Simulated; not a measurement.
# Dielectric function of ZnGeP₂

ZnGeP₂ in the tetragonal space group I4̄2d; a = 5.460 Å and c = 10.760 Å. The program computed the response with r²SCAN, for independent particles, on a mesh of 8 × 8 × 8 k-points with the bands interpolated in between, with Gaussian lines of 0.17 eV full width.

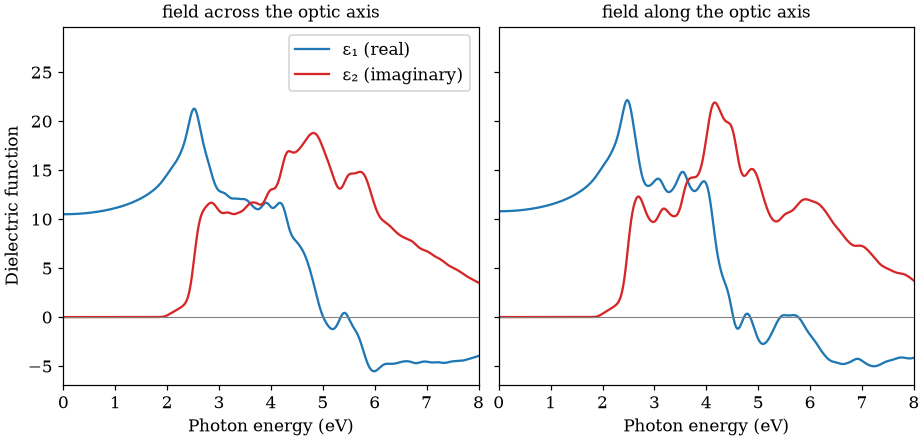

With the ions held still, the dielectric constant at zero frequency is 10.49 with the field across the optic axis; its root, 3.24, is the refractive index between the lattice vibrations and the gap. ε₂ is largest at 4.8 eV, where it reaches 18.8, with further clear peaks at 2.8 and 5.7 eV. ε₁ first turns negative at 5.0 eV. With the field along the optic axis, ε₁ starts from 10.80 (an index of 3.29). ε₂ is largest at 4.2 eV, where it reaches 21.9, with further clear peaks at 2.7 and 5.9 eV. ε₁ first turns negative at 4.5 eV. The smallest vertical gap is 1.75 eV.

The attraction between electron and hole is left out; it would move strength to lower energies. Local fields are left out too. r²SCAN as a rule gives too small a gap, so direct absorption probably starts at a higher energy in the real crystal.

Run time: 3 min on 8 threads of Intel Xeon at 2.70GHz, shared host (SCF, optical response and bands, r2SCAN, ZnGeP2, 8 atoms, k-mesh 6×6×6, cutoff 500 eV, dense mesh 8×8×8).
